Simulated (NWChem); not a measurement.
## Energy and gradient calculation, with input and output: F2 (part 1 of 4)

F2, computed with B3LYP5/def2-TZVP, RKS, SMD solvent cyclohexane (NWChem 7.3.0).

The geometry comes from this level: PBE0-D4/def2-TZVP.

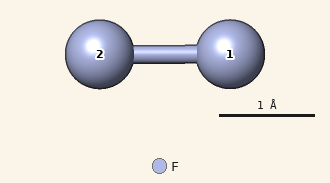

**Figure 1.** The structure (ball-and-stick view, seen on its broad side; atoms are numbered from 1 in the order of the input). Bond lengths as drawn: F–F 1.38 Å.

**Input file**
```
start f2
title "F2"
memory 2200 mb
geometry units atomic noautosym nocenter noautoz
F   -1.10341108   0.40137783  -0.55746921
F    1.10341108  -0.40137783   0.55746921
end
basis spherical bse
* library def2-TZVP
end
cosmo
do_cosmo_smd true
solvent cychexan
end
dft
xc vwn_5 0.19 lyp 0.81 hfexch 0.20 slater 0.80 becke88 nonlocal 0.72
grid fine
convergence energy 1e-05
mulliken
print medium
end
task dft gradient
```

Run on 1 thread of Intel Xeon @ 2.90GHz (Ice Lake), 192 GiB of memory available, shared host.

Run as:
```bash
nwchem f2.nw > f2.out
```

**Output**
```
Northwest Computational Chemistry Package (NWChem) 7.3.0
             --------------------------------------------------------

           Job information
           ---------------

    nwchem branch   = 7.3.0
    use scalapack   = T
    input           = f2.nw
    prefix          = f2.
    data base       = ./f2.db
    status          = startup
    nproc           =        1

           Memory information
           ------------------

    heap     =     72089598 doubles =      550.0 Mbytes
    stack    =     72089595 doubles =      550.0 Mbytes
    global   =    144179200 doubles =     1100.0 Mbytes (distinct from heap & stack)
    total    =    288358393 doubles =     2200.0 Mbytes
    verify   = yes
    hardfail = no

           Directory information
           ---------------------

  0 permanent = .
  0 scratch   = .

                                NWChem Input Module
                                -------------------

                                        F2
                                        --

                             Geometry "geometry" -> ""
                             -------------------------

 Output coordinates in a.u. (scale by  1.000000000 to convert to a.u.)

  No.       Tag          Charge          X              Y              Z
 ---- ---------------- ---------- -------------- -------------- --------------
    1 F                    9.0000    -1.10341108     0.40137783    -0.55746921
    2 F                    9.0000     1.10341108    -0.40137783     0.55746921

      Atomic Mass
      -----------

      F                 18.998400

 Effective nuclear repulsion energy (a.u.)      31.1594508052

            Nuclear Dipole moment (a.u.)
            ----------------------------
        X                 Y               Z
 ---------------- ---------------- ----------------
     0.0000000000     0.0000000000     0.0000000000

            XYZ format geometry
            -------------------
     2
 geometry
 F                    -0.58390004     0.21240002    -0.29500002
 F                     0.58390004    -0.21240002     0.29500002

 Summary of "ao basis" -> "" (spherical)
 ------------------------------------------------------------------------------
       Tag                 Description            Shells   Functions and Types
 ---------------- ------------------------------  ------  ---------------------
 *                         def2-TZVP                  on all atoms

                                 NWChem DFT Module
                                 -----------------

                                        F2

                      Basis "ao basis" -> "ao basis" (spherical)
                      -----
  [basis functions not shown]

 Summary of "ao basis" -> "ao basis" (spherical)
 ------------------------------------------------------------------------------
       Tag                 Description            Shells   Functions and Types
 ---------------- ------------------------------  ------  ---------------------
 F                         def2-TZVP                11       31   5s3p2d1f

 Summary of "ao basis" -> "ao basis" (spherical)
 ------------------------------------------------------------------------------
       Tag                 Description            Shells   Functions and Types
 ---------------- ------------------------------  ------  ---------------------
 F                         def2-TZVP                11       31   5s3p2d1f

 in cosmo_initialize ...
 calling solv_data for solv:cychexan

 solvent parameters
 solvname_short: cychexan
 solvname_long:  cyclohexane
 dielec:        2.0165
 dielecinf:     2.0352
 nonaqueous SMD model solvent descriptors
 dielec:        2.0165
 sola:          0.0000
 solb:          0.0000
 solc:          0.0000
 solg:         35.4800
 solh:          0.0000
 soln:          1.4266

          ---------------
          -cosmo- solvent
          ---------------
 Cosmo: York-Karplus, doi: 10.1021/jp992097l
 dielectric constant -eps-     =   2.02
 screen = (eps-1)/(eps    )    =   0.50409
 surface charge correction     = lagrangian

   van der Waals surface
 --------------------------

 ---------- ATOMIC COORDINATES (A.U.) ------------ VDWR(ANG.) --
     1   -1.10341108    0.40137783   -0.55746921     1.730
     2    1.10341108   -0.40137783    0.55746921     1.730
 number of segments per atom =        128
 number of   points per atom =        128
 atom (   nspa,  nppa )
 ----------------------
    1 (     93,     0 )       0
    2 (     93,     0 )       0
 number of -cosmo- surface points =      186
 molecular surface =     52.678 angstrom**2
 molecular volume  =     33.973 angstrom**3
 -lineq- algorithm             =   0
 -bem- low  level              =   3
 -bem- from -octahedral-
 gaussian surface charge width =   4.50000
 degree of switching           =   1.00000
 switching function tolerance  =   0.00010
 atomic radii =
 --------------
    1  9.000  1.730
    2  9.000  1.730
 ...... end of -cosmo- initialization ......

 nat:                     2
 ixmem:                   309
 calling mnsol_interface()
 G(SMD-CDS) energy (kcal/mol)  =     0.746
 SMD-CDS SASA (angstrom**2)    =    60.106

  Caching 1-el integrals

            General Information
            -------------------
          SCF calculation type: DFT
          Wavefunction type:  closed shell.
          No. of atoms     :     2
          No. of electrons :    18
           Alpha electrons :     9
            Beta electrons :     9
          Charge           :     0
          Spin multiplicity:     1
          Use of symmetry is: off; symmetry adaption is: off
          Maximum number of iterations:  50
          AO basis - number of functions:    62
                     number of shells:    22
          Convergence on energy requested:  1.00D-05
          Convergence on density requested:  1.00D-05
          Convergence on gradient requested:  5.00D-04

              XC Information
              --------------
                     Hartree-Fock (Exact) Exchange  0.200
                        Slater Exchange Functional  0.800 local
                    Becke 1988 Exchange Functional  0.720 non-local
                      VWN V Correlation Functional  0.190 local
              Lee-Yang-Parr Correlation Functional  0.810

             Grid Information
             ----------------
          Grid used for XC integration:  fine
          Radial quadrature: Mura-Knowles
          Angular quadrature: Lebedev.
          Tag              B.-S. Rad. Rad. Pts. Rad. Cut. Ang. Pts.
          ---              ---------- --------- --------- ---------
          F                   0.50       70           6.0       590
          Grid pruning is: on
          Number of quadrature shells:   140
          Spatial weights used:  Erf1

          Convergence Information
          -----------------------
          Convergence aids based upon iterative change in
          total energy or number of iterations.
          Levelshifting, if invoked, occurs when the
          HOMO/LUMO gap drops below (HL_TOL):  1.00D-02
          DIIS, if invoked, will attempt to extrapolate
          using up to (NFOCK): 10 stored Fock matrices.

                    Damping( 0%)  Levelshifting(0.5)       DIIS
                  --------------- ------------------- ---------------
          dE  on:    start            ASAP                start
          dE off:    2 iters         50 iters            50 iters

      Screening Tolerance Information
      -------------------------------
          Density screening/tol_rho:  1.00D-10
          AO Gaussian exp screening on grid/accAOfunc:  12
          CD Gaussian exp screening on grid/accCDfunc:  20
          XC Gaussian exp screening on grid/accXCfunc:  20
          Schwarz screening/accCoul:  1.00D-08

      Superposition of Atomic Density Guess
      -------------------------------------

 Sum of atomic energies:        -198.83615674

      Non-variational initial energy
      ------------------------------

 Total energy =    -198.625105
 1-e energy   =    -340.742919
 2-e energy   =     110.958363
 HOMO         =      -0.486785
 LUMO         =      -0.163156

   Time after variat. SCF:      0.1

     ---------------------------------------------
      Total Density - Mulliken Population Analysis
     ---------------------------------------------

    Atom       Charge   Shell Charges
 -----------   ------   -------------------------------------------------------
    1 F    9     9.00   0.77  1.20  0.62  1.01  0.34  2.11  2.10  0.83  0.00  0.01  0.00
    2 F    9     9.00   0.77  1.20  0.62  1.01  0.34  2.11  2.10  0.83  0.00  0.01  0.00
   Time prior to 1st pass:      0.1

 Grid_pts file          = ./f2.gridpts.0
 Record size in doubles =  12289        No. of grid_pts per rec  =   3070
 Max. records in memory =     31        Max. recs in file   = *********

           Memory utilization after 1st SCF pass:
           Heap Space remaining (MW):       38.15            38150718
          Stack Space remaining (MW):       72.09            72089148

   convergence    iter        energy       DeltaE   RMS-Dens  Diis-err    time
 ---------------- ----- ----------------- --------- --------- ---------  ------
     COSMO gas phase
 d= 0,ls=0.0,diis     1   -199.4958124559 -2.31D+02  5.11D-03  7.67D-01     0.5
 d= 0,ls=0.0,diis     2   -199.5125369999 -1.67D-02  3.01D-03  2.86D-01     0.8
 d= 0,ls=0.0,diis     3   -199.5297010670 -1.72D-02  7.31D-04  1.66D-02     1.2
 d= 0,ls=0.0,diis     4   -199.5307940713 -1.09D-03  9.92D-05  5.01D-04     1.8
 d= 0,ls=0.0,diis     5   -199.5308240639 -3.00D-05  7.91D-06  2.46D-06     2.2
 d= 0,ls=0.0,diis     6   -199.5308242375 -1.74D-07  1.98D-07  2.86D-09     2.7

           Memory utilization after 1st SCF pass:
           Heap Space remaining (MW):       38.15            38150062
          Stack Space remaining (MW):       72.09            72089148

   convergence    iter        energy       DeltaE   RMS-Dens  Diis-err    time
 ---------------- ----- ----------------- --------- --------- ---------  ------
     COSMO solvation phase
 d= 0,ls=0.0,diis     1   -199.5297577470  1.07D-03  2.89D-05  2.57D-06     3.2
 d= 0,ls=0.0,diis     2   -199.5297580786 -3.32D-07  3.07D-06  3.09D-07     3.6

         Total DFT energy =     -199.529758078568
      One electron energy =     -340.208052223414
           Coulomb energy =      130.232919448383
    Exchange-Corr. energy =      -20.715618567886
 Nuclear repulsion energy =       31.159450805153

             COSMO energy =        0.001542459195

 Numeric. integr. density =       18.000000045306

     Total iterative time =      3.5s

                                COSMO-SMD solvation results
                                ---------------------------

             internal energy in gas <Psi(g)|H|Psi(g)> =      -199.530824237480
         internal energy in solvent <Psi(s)|H|Psi(s)> =      -199.530823821086
                               delta internal energy  =         0.000000416394 (    0.00 kcal/mol)
   total free energy in solvent <Psi(s)|H+V/2|Psi(s)> =      -199.530947540567
 polarization energy contribution <Psi(s)|V/2|Psi(s)> =        -0.000123719481 (   -0.08 kcal/mol)
    total free energy in solvent including G(SMD-CDS) =      -199.529758078568
                       G(SMD-CDS) energy contribution =         0.001189461999 (    0.75 kcal/mol)
     1 M fixed-concentration free energy of solvation =         0.001066158912 (    0.67 kcal/mol)

                       DFT Final Molecular Orbital Analysis
                       ------------------------------------

 Vector    1  Occ=2.000000D+00  E=-2.479101D+01
              MO Center= -9.1D-03,  3.3D-03, -4.6D-03, r^2= 4.8D-01
   Bfn.  Coefficient  Atom+Function         Bfn.  Coefficient  Atom+Function
  ----- ------------  ---------------      ----- ------------  ---------------
     2      0.462718  1 F  s                 33      0.455549  2 F  s
     1      0.303067  1 F  s                 32      0.298370  2 F  s

 Vector    2  Occ=2.000000D+00  E=-2.479099D+01
              MO Center=  9.1D-03, -3.3D-03,  4.6D-03, r^2= 4.8D-01
   Bfn.  Coefficient  Atom+Function         Bfn.  Coefficient  Atom+Function
  ----- ------------  ---------------      ----- ------------  ---------------
    33     -0.462521  2 F  s                  2      0.455349  1 F  s
    32     -0.303094  2 F  s                  1      0.298397  1 F  s

 Vector    3  Occ=2.000000D+00  E=-1.369546D+00
              MO Center= -2.7D-07,  9.1D-08, -1.4D-07, r^2= 6.0D-01
   Bfn.  Coefficient  Atom+Function         Bfn.  Coefficient  Atom+Function
  ----- ------------  ---------------      ----- ------------  ---------------
     4      0.346187  1 F  s                 35      0.346187  2 F  s
     3      0.248348  1 F  s                 34      0.248348  2 F  s
     2     -0.174617  1 F  s                 33     -0.174617  2 F  s
     5      0.118292  1 F  s                 36      0.118292  2 F  s
     1     -0.071983  1 F  s                 32     -0.071983  2 F  s

 Vector    4  Occ=2.000000D+00  E=-1.103127D+00
              MO Center=  1.8D-07, -7.0D-08,  8.6D-08, r^2= 9.5D-01
   Bfn.  Coefficient  Atom+Function         Bfn.  Coefficient  Atom+Function
  ----- ------------  ---------------      ----- ------------  ---------------
     4      0.387729  1 F  s                 35     -0.387729  2 F  s
     3      0.286132  1 F  s                 34     -0.286132  2 F  s
     2     -0.193511  1 F  s                 33      0.193511  2 F  s
     5      0.189106  1 F  s                 36     -0.189106  2 F  s
     1     -0.079266  1 F  s                 32      0.079266  2 F  s

 Vector    5  Occ=2.000000D+00  E=-6.141621D-01
              MO Center= -5.6D-08,  1.4D-08, -3.0D-08, r^2= 1.0D+00
   Bfn.  Coefficient  Atom+Function         Bfn.  Coefficient  Atom+Function
  ----- ------------  ---------------      ----- ------------  ---------------
     6      0.295471  1 F  px                37     -0.295471  2 F  px
     9      0.243587  1 F  px                40     -0.243587  2 F  px
     8      0.149287  1 F  pz                39     -0.149287  2 F  pz
     5     -0.125856  1 F  s                 36     -0.125856  2 F  s
    11      0.123071  1 F  pz                42     -0.123071  2 F  pz

 Vector    6  Occ=2.000000D+00  E=-5.524938D-01
              MO Center= -5.8D-07,  2.2D-07, -3.0D-07, r^2= 8.8D-01
   Bfn.  Coefficient  Atom+Function         Bfn.  Coefficient  Atom+Function
  ----- ------------  ---------------      ----- ------------  ---------------
     7      0.303362  1 F  py                38      0.303362  2 F  py
    10      0.242220  1 F  py                41      0.242220  2 F  py
     6      0.156771  1 F  px                37      0.156771  2 F  px
    13      0.141932  1 F  py                44      0.141932  2 F  py
     9      0.125175  1 F  px                40      0.125175  2 F  px

 Vector    7  Occ=2.000000D+00  E=-5.524915D-01
              MO Center= -5.8D-07,  2.1D-07, -2.9D-07, r^2= 8.8D-01
   Bfn.  Coefficient  Atom+Function         Bfn.  Coefficient  Atom+Function
  ----- ------------  ---------------      ----- ------------  ---------------
     8      0.305946  1 F  pz                39      0.305946  2 F  pz
    11      0.244284  1 F  pz                42      0.244283  2 F  pz
     7      0.145240  1 F  py                38      0.145240  2 F  py
    14      0.143137  1 F  pz                45      0.143137  2 F  pz
    10      0.115968  1 F  py                41      0.115967  2 F  py

 Vector    8  Occ=2.000000D+00  E=-4.110244D-01
              MO Center=  5.8D-07, -2.1D-07,  2.9D-07, r^2= 9.3D-01
   Bfn.  Coefficient  Atom+Function         Bfn.  Coefficient  Atom+Function
  ----- ------------  ---------------      ----- ------------  ---------------
     7      0.362837  1 F  py                38     -0.362837  2 F  py
    10      0.285748  1 F  py                41     -0.285748  2 F  py
    13      0.202205  1 F  py                44     -0.202205  2 F  py
     6      0.149449  1 F  px                37     -0.149449  2 F  px
     9      0.117698  1 F  px                40     -0.117698  2 F  px

 Vector    9  Occ=2.000000D+00  E=-4.110231D-01
              MO Center=  5.7D-07, -2.1D-07,  2.9D-07, r^2= 9.3D-01
   Bfn.  Coefficient  Atom+Function         Bfn.  Coefficient  Atom+Function
  ----- ------------  ---------------      ----- ------------  ---------------
     8      0.354172  1 F  pz                39     -0.354172  2 F  pz
    11      0.278924  1 F  pz                42     -0.278924  2 F  pz
    14      0.197374  1 F  pz                45     -0.197375  2 F  pz
     6     -0.144957  1 F  px                37      0.144957  2 F  px
     9     -0.114159  1 F  px                40      0.114159  2 F  px
```

The NWChem run behind this (2 atoms in its input) took 5.4 s on one thread of Intel Xeon Platinum 8375C (Ice Lake). The machine was shared with other jobs, which can slow a run.
